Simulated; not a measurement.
# GaCu₃ seen along its three axes

GaCu₃ in the hexagonal space group P6₃/mmc; a = 5.154 Å and c = 4.174 Å. The picture shows the structure after relaxing cell and atoms with PBEsol.

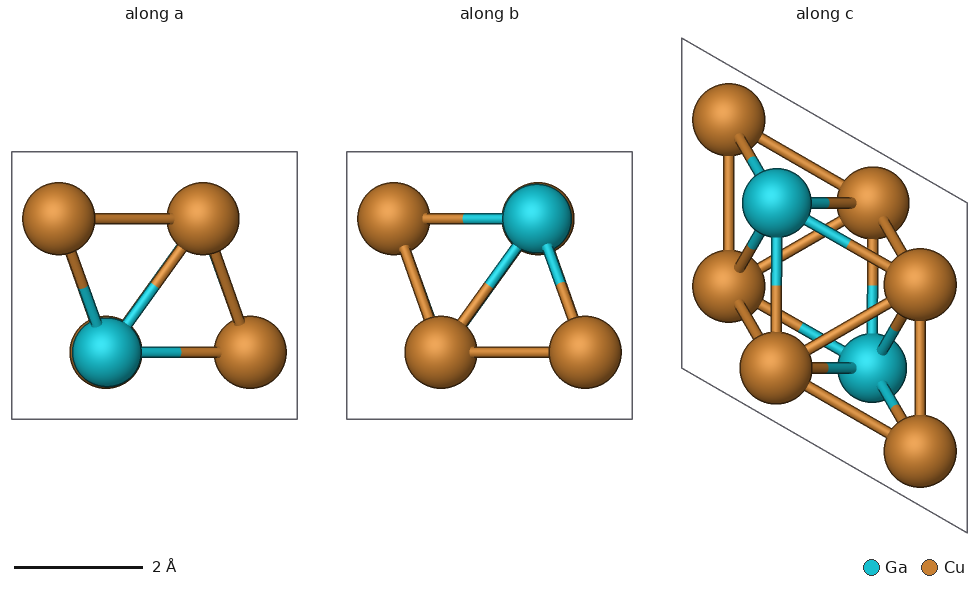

Down c the outline of the cell is a rhombus with angles of 60° and 120°, 5.15 Å on a side. The other two views show the cell's height c = 4.17 Å.

Atoms that lie behind one another merge in such a view: the 8 balls drawn show at 4 places down a, 4 places down b and 8 places down c.

The structure is taken as given: this run doesn't tell whether it is the form that the compound takes at room conditions.

Cost of the run (cell relaxation, PBEsol, GaCu3, 8 atoms, k-mesh 9×9×9, cutoff 420 eV): 29 s of wall time on 4 threads of Arm Neoverse V2, shared host.
